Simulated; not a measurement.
# Trilayer ZrBr: surface electronic structure, part 2 of 4

How far below the vacuum do the levels of trilayer ZrBr lie, and where along the normal do they sit?

DFT, PBEsol, plane-wave PAW, default files, scalar-relativistic (the session's first sound run).

So far, work function, upper face (eV): step 3 (relaxation) 4.05.

## (4) Bands by layer

This is the main run. States are solved along the surface zone's path and weighed by where they lie along the normal, since photoemission sees the top layers.

Input file input.yaml:

```yaml
crystal:
  lattice:
    - [3.3538514489, 0.0, 0.0]
    - [-1.6769257244, 2.9045205553, 0.0]
    - [0.0, 0.0, 41.319028207]
  atoms:
    - { symbol: Br, position: [0.3333333333, 0.6666666667, 0.8018483594] }
    - { symbol: Zr, position: [0.6666666667, 0.3333333333, 0.7553429471] }
    - { symbol: Zr, position: [0.3333333333, 0.6666666667, 0.6959278141] }
    - { symbol: Br, position: [0.6666666667, 0.3333333333, 0.6496392191] }
    - { symbol: Br, position: [0.3333333333, 0.6666666667, 0.5759547866] }
    - { symbol: Zr, position: [0.6666666667, 0.3333333333, 0.5296743472] }
    - { symbol: Zr, position: [0.3333333333, 0.6666666667, 0.4703256528] }
    - { symbol: Br, position: [0.6666666667, 0.3333333333, 0.4240452134] }
    - { symbol: Br, position: [0.3333333333, 0.6666666667, 0.3503607809] }
    - { symbol: Zr, position: [0.6666666667, 0.3333333333, 0.3040721859] }
    - { symbol: Zr, position: [0.3333333333, 0.6666666667, 0.2446570529] }
    - { symbol: Br, position: [0.6666666667, 0.3333333333, 0.1981516406] }
kpoints:
  mp_grid: { grid: [12, 12, 1] }
scf:
  occupations: { method: fermi_dirac, width: 0.05 }
  n_extra_bands: 15
hamiltonian:
  xc: pbesol
  pseudopotentials: { kind: paw }
output:
  forces: true
  write_potential: true
  volumetric_format: []
  dos:
    projected: true
    de: 0.05
    e_range: [-30, 12]
    method: { smearing: { sigma: 0.15, scheme: gaussian } }
  eigenstates:
    kpoints:
      - [0.33333333, 0.33333333, 0.0]
      - [0.3125, 0.3125, 0.0]
      - [0.29166667, 0.29166667, 0.0]
      - [0.27083333, 0.27083333, 0.0]
      - [0.25, 0.25, 0.0]
      - [0.22916667, 0.22916667, 0.0]
      # [... 30 more points ...]
      - [0.375, 0.25, 0.0]
      - [0.35416667, 0.29166667, 0.0]
    e_range: [-8.0, 4.0]
    unfold:
      supercell_matrix: [[1, 0, 0], [0, 1, 0], [0, 0, 1]]
      layers:
        axis: 3
        edges: [0.101344, 0.274364, 0.423786, 0.576214, 0.725635, 0.898655]
```

Command:

```console
$ dft run input.yaml --threads 4 --pin off --max-ram 14336MiB --backend cpu --events-out ev --progress --plain --runs-dir out
```

Numbers of over 12 decimals in the logs are rounded to 6 here.

The log of the run:

```text
[...]
Crystal: 12 atoms, lattice volume = 402.502 Å³
Basis set: ecut = 420 eV, 7951 PW (Γ), exchange–correlation on 48×48×576 points (8 copies of the dense FFT grid, shifted against one another)
Bands: 72, of which v1, the nominal top of the filled ones, is band 57 counted from 1 (56 counted from 0)
Symmetry: 12 space group operations
[...]
k-points: 19 of 144
[...]
SCF iter   1: F=—  HF=-41202.428342 eV  |F-HF|=—  |Δ(HF+E_count)|=         —  Δρ=3.80e-3  dr2=2.82e-1  ethr=1.77e-3  ⟨swp⟩=8.1  Hψ=6180  notcnv=0  defer=11
[...]
SCF iter   8: F=-41202.431149 eV  HF=-41202.431149 eV  |F-HF|=8.21e-8  |Δ(HF+E_count)|=   4.54e-7  Δρ=2.40e-6  dr2=1.36e-8  ethr=8.77e-11  ⟨swp⟩=19.8  Hψ=12014  notcnv=0
SCF 1 converged in 8 iterations: F = -41202.431149 eV  dr2 = 1.36e-8
[...]
NSCF: frozen V_eff on 38 k-points
[...]
SCF converged after 8 iterations
Free energy (F): -41202.431149 eV
[...]
Internal energy: -41202.368324 eV  (E = F + TS)
E sigma→0 (E₀):  -41202.399736 eV
Entropy (-TS):   -0.062825 eV (-5.235 meV/atom)
Fermi energy:    6.241499 eV
[...]
--- Forces (eV/Å), atoms counted from 1 ---
  atom   1  Br     0.00000000     0.00000000     0.09067923
  atom   2  Zr    -0.00000000     0.00000000     0.07287029
  atom   3  Zr    -0.00000000    -0.00000000     0.02617232
  atom   4  Br     0.00000000    -0.00000000    -0.01069408
  atom   5  Br    -0.00000000     0.00000000     0.01645110
  atom   6  Zr    -0.00000000     0.00000000    -0.00409882
  atom   7  Zr     0.00000000    -0.00000000     0.00409882
  atom   8  Br     0.00000000    -0.00000000    -0.01645110
  atom   9  Br    -0.00000000     0.00000000     0.01069408
  atom  10  Zr    -0.00000000     0.00000000    -0.02617232
  atom  11  Zr     0.00000000    -0.00000000    -0.07287029
  atom  12  Br     0.00000000    -0.00000000    -0.09067923
  max |Σ_I F_I| component: 4.16e-17 eV/Å
--- Band table (eV; the first three rows and the last of 19) ---
  k-point 0: bands = [... 53 lower, 4.8748, 6.9079, 6.9129, 6.9308, 6.9474, 6.9474, 6.9538, 6.9538, ... 11 higher]
  k-point 1: bands = [... 53 lower, 4.9185, 6.7314, 6.7393, 6.7496, 6.7624, 6.7675, 6.7746, 6.9868, ... 11 higher]
  k-point 2: bands = [... 53 lower, 5.0338, 6.3030, 6.3320, 6.3496, 6.3711, 6.3771, 6.3876, 7.1662, ... 11 higher]
  k-point 18: bands = [... 53 lower, 5.5248, 5.5248, 5.5507, 5.5507, 6.8989, 6.9904, 7.1422, 7.1481, ... 11 higher]
```

Run time: 29 s. Hardware: 4 threads of Arm Neoverse V1, shared host; peak memory 1.4 GiB.

Numbers from this step:

```
free energy                                    : -41202.4311 eV
energy at zero smearing                        : -41202.3997 eV
zero of energy                                 : Fermi level
share of occupied states in no projected shell : 0.0074 of the occupied states in the window
DOS at the Fermi level                         : 7.189 states/eV/cell
```

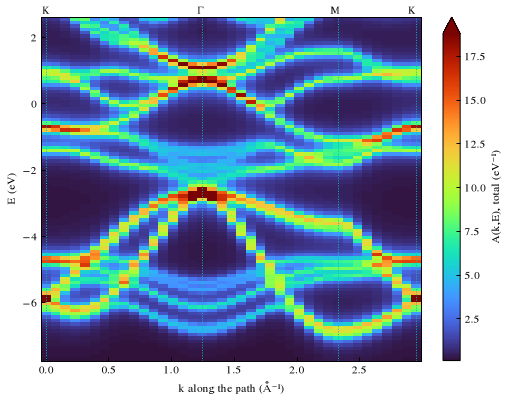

A(k,E), total over k along the path and E. Zero: Fermi level.

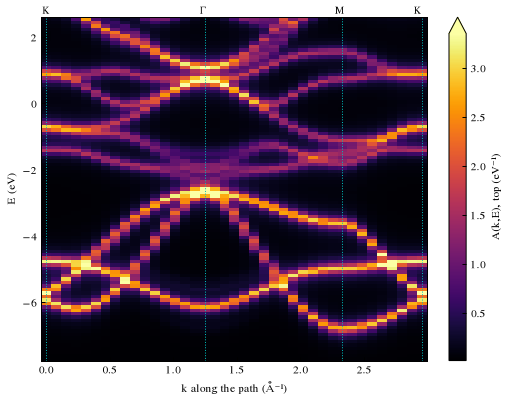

A(k,E), top over k along the path and E. Zero: Fermi level.

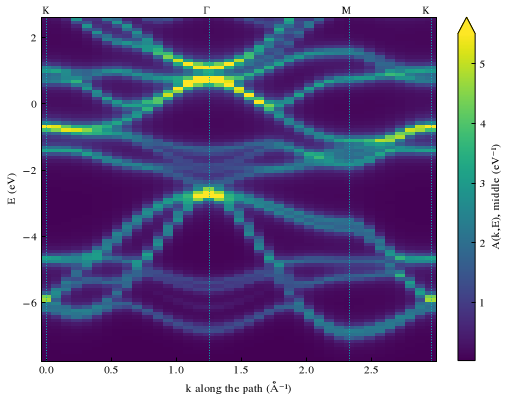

A(k,E), middle over k along the path and E. Zero: Fermi level.

Peaks of A(k,E) at the labelled points: for each region the eleven nearest the zero at most, each over 6 % of that point's highest, and the highest may be left out; weight and spread sum the levels within three half widths or 0.3 eV, so near peaks share levels. Peaks of the spectral function, the first 40 of 70 rows:

```
point  weight on  E (eV)  A (1/eV)  weight near the peak  rms spread of levels (eV)
    K      total   -6.18      9.18                     8                      0.132
    K      total   -5.88      24.1                    10                      0.094
    K      total   -4.72      18.1                     6                      0.028
    K      total    -1.4     10.01                     3                      0.005
    K      total   -0.72     18.67                     6                       0.02
    K      total    0.92     10.54                     6                      0.136
    K        top   -5.96     3.439                 1.998                      0.142
    K        top   -5.68     3.579                 1.987                      0.139
    K        top   -4.76     3.242                 1.002                      0.005
    K        top    -1.4     1.669                   0.5                      0.004
    K        top   -0.72     3.139                     1                      0.017
    K        top     0.9     2.815                     1                      0.069
    K     middle    -6.2     2.311                 0.655                      0.079
    K     middle   -5.88     5.497                 1.772                      0.028
    K     middle    -4.7     3.593                 1.117                      0.005
    K     middle    -1.4     3.294                 0.991                      0.006
    K     middle   -0.72     5.911                  1.94                      0.024
    K     middle     0.7     2.264                 0.836                      0.085
    K     middle    1.02     3.268                 1.307                      0.114
    Γ      total   -6.12     6.501                     2                      0.018
    Γ      total    -5.6     4.005                     2                      0.118
    Γ      total   -5.38     3.904                     2                      0.118
    Γ      total   -2.68     30.09                    13                      0.074
    Γ      total   -2.04     5.447                     2                      0.091
    Γ      total   -1.86     5.133                     2                      0.091
    Γ      total   -1.52     4.948                     2                      0.078
    Γ      total   -1.38     4.757                     2                      0.078
    Γ      total     0.7     28.99                     9                      0.018
    Γ      total     1.1     20.29                     6                      0.018
    Γ        top   -6.12     2.707                 0.875                      0.018
    Γ        top   -2.64     5.971                 2.285                      0.097
    Γ        top   -2.04     1.402                 0.551                      0.091
    Γ        top   -1.88     1.209                 0.551                      0.091
    Γ        top   -1.52     0.598                 0.169                      0.072
    Γ        top     0.7     4.763                 1.488                       0.02
    Γ        top     1.1     3.415                 1.004                      0.015
    Γ     middle   -6.86     1.281                 0.526                      0.067
    Γ     middle    -5.6     1.048                 0.596                      0.117
    Γ     middle   -5.38     1.219                 0.596                      0.117
    Γ     middle    -2.7     6.444                 2.978                      0.083
```

The DOS has structure finer than the step of the table below, so its rows give means over 2 eV, whole bins alone (the curve runs from -29.3 to 2.33 eV). Peaks (eV: height): total -26.9: 64.2, -16.3: 18.2, -4.8: 17.4, -1.5: 12.6; Br 4p -6.3: 9.76, -5.3: 11.0, -4.8: 13.5, -3.8: 7.58; Zr 4d -1.4: 9.90, -0.9: 10.1, 0.0: 6.66, 0.8: 10.1; Zr 5s -16.8: 0.774, -5.3: 1.03, -1.9: 2.83; Zr 5p* -4.8: 0.280, -1.5: 0.469, -1.0: 0.548, 0.7: 0.780.

* holds the states left over by the projection beside any projected weight of its own. The DOS by E, zero at the Fermi level; means over each step; values in states/eV/cell:

```
E (eV)   total    Br 4p    Zr 4d    Zr 5s   Zr 5p*    Br 4s  Zr 4p
   -28    7.85   0.0531   0.0620   0.0521        0   0.0243   7.66
   -26    10.2   0.0367   0.0460   0.0289        0  0.00991   10.0
   -24       0        0        0        0        0        0      0
   -22       0        0        0        0        0        0      0
   -20       0        0        0        0        0        0      0
   -18   0.399  0.00419   0.0104   0.0586  0.00526    0.320      0
   -16    5.60   0.0508    0.346    0.267   0.0566     4.88      0
   -14       0        0        0        0        0        0      0
   -12       0        0        0        0        0        0      0
   -10       0        0        0        0        0        0      0
    -8  0.0756   0.0628  0.00801  0.00385   7.2e-4   1.4e-4      0
    -6    8.60     6.87    0.942    0.532    0.113    0.136      0
    -4    8.60     6.92     1.27    0.191    0.114    0.111      0
    -2    6.49     1.40     3.95    0.878    0.239   0.0287      0
     0    7.36    0.427     6.33    0.243    0.339   0.0261      0
```

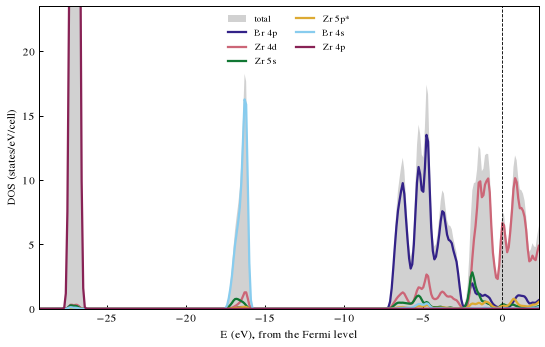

DOS, plotted against E. The peaks of deep states run off the scale.

Simulated valence spectra by photon energy, shown to 13 eV, since a deeper line would dwarf them at some energies; the 100 % can be that line's tail at the edge; this run's widths, added to any smearing of the DOS itself: Gaussian 0.45 eV, Lorentzian 0.1 eV plus 0.03 an eV of depth. Table of intensity by binding energy, zero at the Fermi level; values in % of the maximum within 13 eV:

```
binding energy (eV)  21.2 eV  150 eV  1486.7 eV  5414.7 eV
                 -1     1.05    1.15       1.03      0.913
                  0     18.6    18.6       12.5       6.27
                  1     76.0    75.4       52.0       27.7
                  2     33.8    36.6       30.0       27.4
                  3     40.5    37.2       39.8       37.6
                  4     55.5    50.3       57.2       55.8
                  5     99.4    99.5       99.1       99.1
                  6     59.6    57.7       61.1       61.2
                  7     20.3    17.5       23.5       24.4
                  8     2.18    2.39       2.87       3.23
                  9    0.953    1.39       1.63       2.06
                 10    0.559    1.17       1.35       1.90
                 11    0.374    1.21       1.36       2.10
                 12        -    1.48       1.57       2.65
```

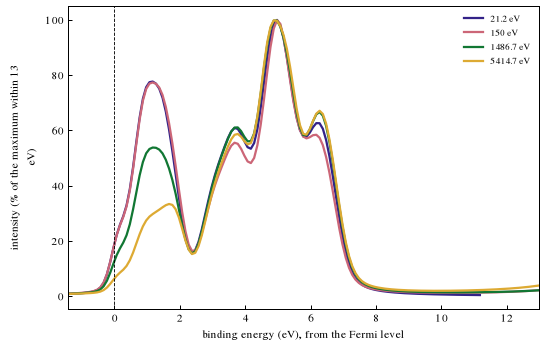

Intensity against binding energy.

Maxima picked by a test of local sharpness, so broad peaks and shoulders can be missing; peaks within 0.45 eV of a curve's cut are left out. Valence peaks, by row:

```
photon energy (eV)  binding energy (eV)  height (% of the maximum within 13 eV)  main shell  its share (%)
              21.2                 6.25                                   62.79       Br 4p          88.47
              21.2                 4.95                                     100       Br 4p          85.85
              21.2                  3.7                                   60.95       Br 4p          85.26
              21.2                 1.15                                    77.7       Zr 4d          88.21
               150                26.95                                   193.6       Zr 4p          98.63
               150                16.35                                   131.4       Br 4s          95.67
               150                 6.15                                   58.46       Br 4p          82.34
               150                    5                                     100       Br 4p          78.55
               150                  3.7                                   55.58       Br 4p           81.9
               150                 1.15                                   77.32       Zr 4d          85.93
              1487                26.95                                   451.9       Zr 4p           99.5
              1487                16.35                                   100.4       Br 4s          95.08
              1487                 6.25                                   66.66       Br 4p          89.54
              1487                  4.9                                     100       Br 4p          85.65
              1487                 3.75                                    61.2       Br 4p          88.99
              1487                  1.2                                   53.79       Zr 4d          76.06
              5415                26.95                                   570.9       Zr 4p          99.47
              5415                16.35                                     225       Br 4s          97.84
              5415                  6.3                                   67.05       Br 4p          89.43
              5415                  4.9                                     100       Br 4p          83.69
              5415                 3.75                                   58.75       Br 4p           92.1
              5415                  1.7                                   33.35       Br 4p          37.87
```

The planar mean, electrostatic potential oscillates, so the rows of the table below give means over windows of 2.3 Å about each position, cut where the curve ends. Its maxima inside the range that stand out by 2 % of the span (Å: eV): 9.0: -3.65, 11.3: -0.142, 13.6: -3.77, 16.1: 3.18, 18.4: -3.78, 20.7: -0.155, 23.0: -3.78, 25.3: 3.18, 27.7: -3.77, 30.0: -0.142, 32.3: -3.65. Its minima: 8.2: -13.9, 10.0: -16.6, 12.6: -16.6, 14.5: -14.0, 17.5: -14.0, 19.4: -16.6, 22.0: -16.6, 23.8: -14.0, 26.8: -14.0, 28.7: -16.6, 31.3: -16.6, 33.1: -13.9.

From the Fermi level. Planar mean, electrostatic potential against z; means over each step:

```
z (Å)  planar mean, electrostatic potential (eV)
 1.15                                       4.05
 3.45                                       4.05
 5.75                                       3.92
 8.05                                      -6.37
10.35                                      -8.61
12.65                                      -9.18
14.95                                      -5.35
17.25                                      -6.03
19.55                                      -8.81
21.85                                      -8.94
24.15                                      -5.77
26.45                                      -5.64
28.75                                      -9.02
31.05                                      -8.73
33.35                                      -6.11
35.65                                       3.95
37.95                                       4.05
40.25                                       4.05
```

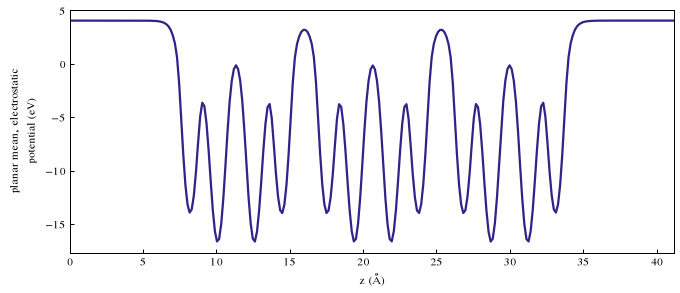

Planar mean, electrostatic potential, plotted against z.

The intensity has structure finer than the step of the table below, so its rows give means over 2.5 eV, whole bins alone (the curve runs from -29.3 to 1.43 eV). Peaks (eV: height): Br K-beta valence -4.97: 100.0; Br K-beta valence, E along x -4.17: 93.3; Br K-beta valence, E along y -4.17: 93.3; Br K-beta valence, E along z -5.08: 121; Br L3-N1 -16.38: 99.9.

Shapes are the site's partial DOS without matrix elements, which overweights lines from ligand s bands. Table of intensity by emission energy less the core level's binding energy, zero at the Fermi level; means over each step; values in % of the unpolarised maximum:

```
emission energy less the core level's binding energy (eV)  Br K-beta valence  Br K-beta valence, E along x  Br K-beta valence, E along y  Br K-beta valence, E along z  Br L3-N1  Zr L-beta2
                                                    -27.5               1.15                          1.03                          1.03                          1.37      1.08        1.26
                                                    -25.0               1.03                         0.977                         0.977                          1.13      1.23       0.763
                                                    -22.5               1.02                          1.01                          1.01                          1.05      2.22       0.550
                                                    -20.0               1.36                          1.37                          1.37                          1.33      6.91       0.898
                                                    -17.5               2.13                          2.21                          2.21                          1.98      55.0        3.38
                                                    -15.0               3.07                          3.12                          3.12                          2.97      42.7        3.26
                                                    -12.5               5.14                          5.14                          5.14                          5.15      5.54        1.68
                                                    -10.0               12.2                          12.3                          12.3                          12.1      2.07        2.71
                                                     -7.5               46.5                          46.5                          46.5                          46.7      1.87        9.95
                                                     -5.0               93.9                          88.2                          88.2                           105      4.24        27.7
                                                     -2.5               55.7                          61.7                          61.7                          43.7      1.54        57.6
                                                      0.0               18.1                          18.4                          18.4                          17.3     0.835        59.3
```

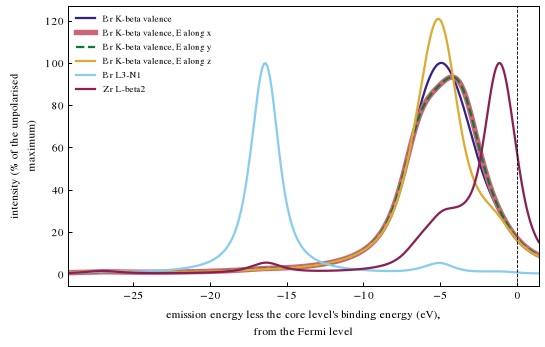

Intensity, plotted against emission energy less the core level's binding energy.

The spectra weight each projected shell by its atomic cross section (Dirac–Hartree–Slater) and angular factor, for linear light with the analyser at 30° from the polarisation. Broadening, on top of any smearing of the DOS itself: a Gaussian of 0.45 eV and a Lorentzian of 0.1 eV plus 0.03 times the binding energy (full widths), Fermi edge at 77 K. Each atom is damped by exp[−depth/(λ cos θ)], θ = 60° from the normal, λ from the universal curve. Curves are cut 10 eV under the photon energy, above any shell that the free atom's threshold puts out of reach, or at the lower edge of the window: 11.2 eV at 21.2 eV, 29.3 eV at 150 eV, 29.3 eV at 1486.7 eV and 29.3 eV at 5414.7 eV. A star in tables and legends marks shells that hold the states left over by the projection (0.7 % of the filled ones), a stand-in for orbitals that the files don't project on. Dipole terms alone, which is rough above 3 keV; no background, satellites or final-state effects.

How the area divides among the shells (%):

```
shell  21.2 eV  150 eV  1486.7 eV  5414.7 eV
Br 4s      0.0    22.1       11.8       21.4
Br 4p     64.5    24.8       20.8       16.2
Zr 5s      0.1     1.2        0.8        1.5
Zr 4p      0.0    36.1       59.6       59.0
Zr 4d     35.4    15.7        6.8        1.7
```

Cross sections used, in Mb an electron:

```
shell  21.2 eV  150 eV  1486.7 eV  5414.7 eV
Br 4s        -   0.046     0.0013     9.5e-5
Br 4p      3.2   0.026     8.7e-4     3.2e-5
Zr 5s    0.033  0.0092     2.2e-4     1.8e-5
Zr 4p        -   0.056     0.0024     1.1e-4
Zr 4d      5.5   0.047     5.6e-4     6.9e-6
```

[end of part 2 of 4]

[Logs are printed without paths, hosts, clocks, repeated set-up lines and the standing remarks that a program may print on its own settings, such as how far it seeks lower states.]

[Hosts, paths, dates, database ids (printed as entryN), source tags and the programs' standing remarks are cut or masked in the printed files.]

[Maps of the electrostatic potential energy from the program leave out the sawtooth potential of an applied field or a dipole correction, so their vacuum need not be flat; work functions include it.]
